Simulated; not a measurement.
# Ba_Ca-F_O in CaO (Fm-3m): charge-transition levels and formation energies, part 2 of 2

Wanted: the transition levels of a complex in CaO (Fm-3m), from a cell of 54 host atoms with 1 Ca and 1 O taken out and 1 Ba and 1 F put in.

Place-levels on r2SCAN runs: charge-transition levels and formation energies with image-charge correction and potential alignment at the atomic sites; PAW set soft_1.

So far: Starting point; The runs of each charge state; Placing the levels, r2SCAN.

### 3. Placing the levels, r2SCAN (continued)

Levels between the charges placed, in eV above the valence top:

```
        gap (eV)  (+2/+1)  (+1/0)  (0/−1)
r2SCAN      4.20     0.00    4.20    4.27
```

Corrections by state:

```
charge  moment (μB)  image terms and alignment (eV)  band filling (eV)  ε used  over the lowest of its charge, as the program ranks them, band filling apart (eV)
    +2          1.0                           0.968             -0.348   16.67                                                                              0.000
    +1          0.0                           0.420                  -   16.67                                                                              0.000
     0          1.0                           0.000                  -       -                                                                              0.000
    −1          0.0                          -0.243             -0.113   16.67                                                                              0.000
    −1          2.0                          -0.231                  -   16.67                                                                              0.283
```

The charged structures listed were also run neutral, and place-levels reads from each pair, by the potential or the spins, how wide the charge is by which they differ; that can be the carrier of either run.

```
charge  rms radius (Å)  spread where it is widest against the cell (Å)  wide from (Å)  reading
    +2             4.7                                            2.72           1.44     wide
    +1             4.9                                            2.86           1.44     wide
    −1             4.8                                            2.77           1.44     wide
```

The neutral runs of these pairs need not share the spin of the lowest neutral state, and very wide values only mean spread over the cell.

From the program's caveats on the states, each cut to its opening words:

- charge +2 (1 μB): it parts from the run at its places by a charge that spreads by about 2.7 Å along one vector (1.4 Å or more is wide), by its potential at epsilon 3.85, taken [...]
- charge +2 (1 μB): a band-filling correction moves a carrier to the host's band edge, which changes its energy by -0.348 eV
- charge +2 (1 μB), +1, 0 (1 μB), −1, −1 (2 μB): its alignment with the host at atomic sites is doubtful: the cell is too small to show whether the defect's potential has decayed: take a larger one
- charge +2 (1 μB): the far atoms show a dipole or second moment of the defect's charge, for which the correction takes or leaves out 1.545 eV: further moments aren't read, and [...]
- charge +2 (1 μB), 0 (1 μB), −1 (2 μB): flagged: stability check not made
- charge +1: how wide its charge is, is not read beside other atoms or cores, and a band state would take no correction
- charge +1: the far atoms show a dipole or second moment of the defect's charge, for which the correction takes or leaves out 1.054 eV: further moments aren't read, and [...]
- charge 0 (1 μB): the far atoms show a dipole or second moment of the defect's charge, for which the correction takes or leaves out 1.267 eV: further moments aren't read, and [...]
- charge 0 (1 μB): its moments are held at its close (magnetization.spin_locking), by a field of 0.039 eV a Bohr magneton, and its energy and levels are of the state that this [...]
- charge −1: it parts from the run at its places by a charge that spreads by about 2.8 Å along one vector (1.4 Å or more is wide), by its potential at epsilon 3.85, taken [...]
- charge −1: a band-filling correction moves a carrier to the host's band edge, which changes its energy by -0.113 eV
- charge −1: the host's ions (past the first shell or, of a walk that freed a part, those that it held) aren't shown at rest: they stand up to 0.146 Å off their sites, 0.82 [...]
- charge −1: the far atoms show a dipole or second moment of the defect's charge, for which the correction takes or leaves out 1.616 eV: further moments aren't read, and [...]
- charge −1 (2 μB): it parts from the run at its places by a charge that spreads by about 2.2 Å along one vector (1.4 Å or more is wide), by its potential at epsilon 3.85, taken [...]

Chemical potentials of the elements' reference phases, run alike. Formation energies (elemental references), with the Fermi level at the valence top and at the conduction bottom (gap 4.20 eV):

```
charge  at valence top (eV)  at conduction bottom (eV)  correction included (eV)
    +2                -0.97                       7.43                      0.62
    +1                -0.97                       3.23                      0.42
     0                 3.24                       3.24                      0.00
    −1                 7.51                       3.31                     -0.36
```

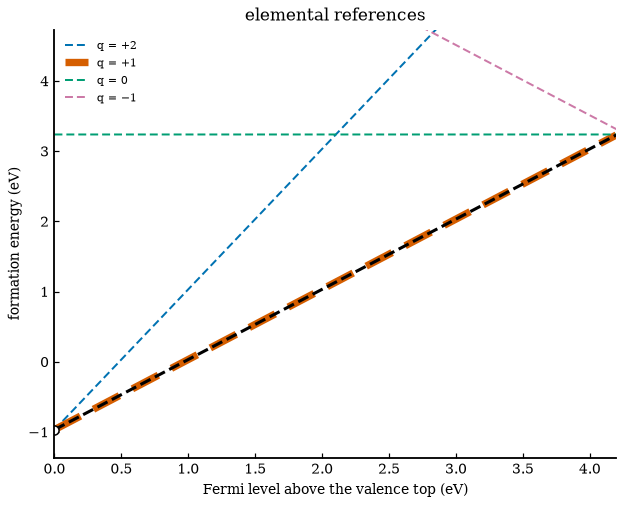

Formation energy against Fermi level; the thick line follows the lowest charge state and circles mark the transition levels.

### 4. The same at the relaxations' own k-points

The relaxations' own energies give the levels at their sampling, for comparison.

The input, levels.relax_mesh.yaml:

```yaml
host:
  run: host.relax.run
states: [qm1.relax.run, q0_M1.relax.run, qp1.relax.run, qp2_M1.relax.run, qm1_M2.relax.run]
chemical_potentials:
  Ca:
    energy: -1821.671293
    dataset: <sha256 of the dataset>
  Ba:
    energy: -5964.59664
    dataset: "<sha256 of the dataset>"
  O:
    energy: -565.989614
    dataset: <sha256 of the dataset>
  F:
    energy: -806.862156
    dataset: "<sha256 of the dataset>"
```

Launch:

```
dft place-levels levels.relax_mesh.yaml -- --threads 4 --pin off --max-ram 15073MiB
```

The log of the run:

```text
[...]
(+1/0) 4.275 eV above the valence edge (+4.284 eV without the band-filling correction), in the conduction band
[...]
formation energy of charge +2: -0.989 eV with the Fermi level at the valence edge
formation energy of charge +1: -0.989 eV with the Fermi level at the valence edge
formation energy of charge 0: +3.286 eV with the Fermi level at the valence edge
formation energy of charge -1: +7.573 eV with the Fermi level at the valence edge
  edges by r2scan, gap 4.183 eV; the host is sampled to repeats of 10.17 Å
[... the lines on each state left out ...]
```

Run time: 0.13 s. Hardware: 4 threads of Arm Neoverse V2, shared host.

Levels between neighbouring charges, in eV above the valence top:

```
                        gap (eV)  (+2/+1)  (+1/0)  (0/−1)
one point at (¼, ¼, ¼)      4.18     0.00    4.27    4.29
  a 2×2×2 shifted mesh      4.20     0.00    4.20    4.27
```

Going from one point at (¼, ¼, ¼) to a 2×2×2 shifted mesh moves formation energies against the elements by up to 0.06 eV; band-filling terms, which differ between samplings, are in these energies.

### 5. Outcome

* gap of the host: 4.20 eV (r2SCAN)
* level (plus 2/plus 1): 0.00 eV above the valence top (-0.35 eV above the valence top without the band-filling term)
* level (plus 1/0): 4.20 eV above the valence top, past the conduction bottom
* level (0/minus 1): 4.27 eV above the valence top, past the conduction bottom (4.39 eV above the valence top without the band-filling term)
* lowest of the charges placed, just above the valence top (0.02 eV): +1
* lowest of the charges placed, just below the conduction bottom (0.02 eV): +1
* lowest formation energy at mid-gap of the charges run, elemental references: 1.13 eV

In words: Of the charges placed (−1, 0, +1 and +2), +1 is the lowest from 0.02 eV above the valence top to 0.02 eV below the conduction bottom, a gap of 4.20 eV. (+1/0) lies 0.01 eV from a band edge, less than the doubt on such levels. States placed: +2 at 1 μB; +1 at 0 μB; 0 at 1 μB; −1 at 0 μB and 2 μB. Other spin states or structures, where not listed, weren't placed. The program finds carriers beyond a band edge of the host and adds a band-filling term at charge −1 (-0.11 eV) and +2 (-0.35 eV); steps to such a charge show no bound level, and a defect level inside a band would be read the same way. Ba and F is taken at its element; compounds, which aren't counted here, bound the chemical potentials and would shift these formation energies. Going from one point at (¼, ¼, ¼) to a 2×2×2 shifted mesh moves formation energies against the elements by up to 0.06 eV; band-filling terms, which differ between samplings, are in these energies. The program doubts the alignment of potentials for at least one state, a sign that the cell is small. Keep in mind: r2SCAN makes the gap too small and tends to spread out bound carriers; where a gas molecule sets a chemical potential or the host's formation energy, its binding is uncorrected; spin–orbit coupling, which can matter with heavy atoms, is left out; force components of up to 0.17 eV/Å remain in a run at the final settings.

[Logs are printed without paths, hosts, clocks, repeated set-up lines and the standing remarks that a program may print on its own settings, such as how far it seeks lower states.]

[Hosts, paths, dates, database ids (printed as entryN), source tags and the programs' standing remarks are cut or masked in the printed files.]

[Where a table of states has a column of steps, it counts the stored structures, which are thinned; the runs took as many ionic steps or more.]

[A defect's name tells the site on which it was built; relaxed atoms can leave that site.]

[For some hosts the program warned that the k-mesh of the response run may be too coarse for force constants and the static dielectric constant; such warnings are not shown here.]
